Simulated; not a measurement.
# Sc on the Ir site in P₂Ir: how the atoms around it move

Sc on the Ir site in P₂Ir, a crystal with space group P2₁/c: charge state −1, in a supercell of 48 atoms whose total spin moment was set to 1 μB. The atoms were relaxed with PBEsol.

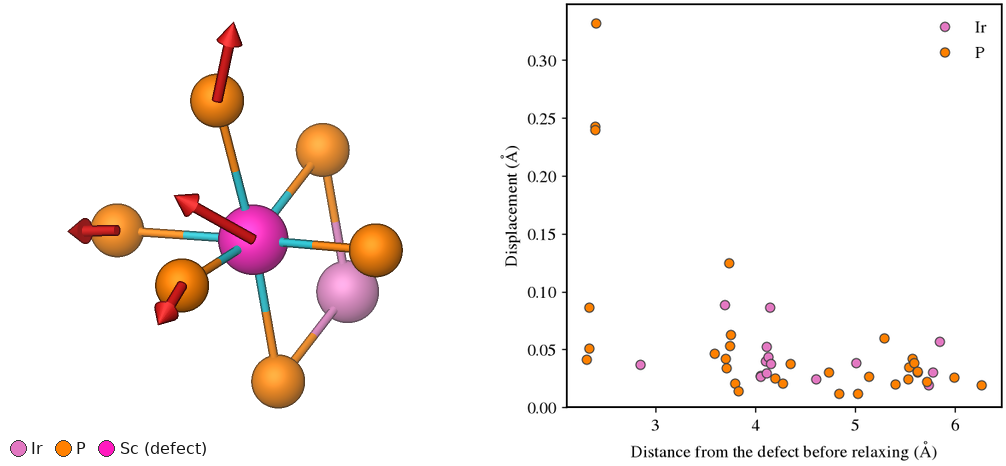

Left: the surroundings of the defect before relaxing, with arrows 4 times as long as the displacements. Right: how far each other atom moves.

The nearest neighbours of the Sc atom are six P. Their distance from it grows from 2.36 to 2.49 Å on average. Sc itself leaves the site's centre by 0.38 Å. The largest displacement of another atom is 0.33 Å; beyond 4.4 Å, half the shortest distance between a defect and its periodic image, no atom moves by more than 0.06 Å.

Cost of the run (relaxation of atoms, PBEsol, spin-polarised, ScP32Ir15, 48 atoms, charge -1, k-mesh 1×1×1, cutoff 420 eV): 56 s of wall time on 4 threads of Arm Neoverse V2, shared host.
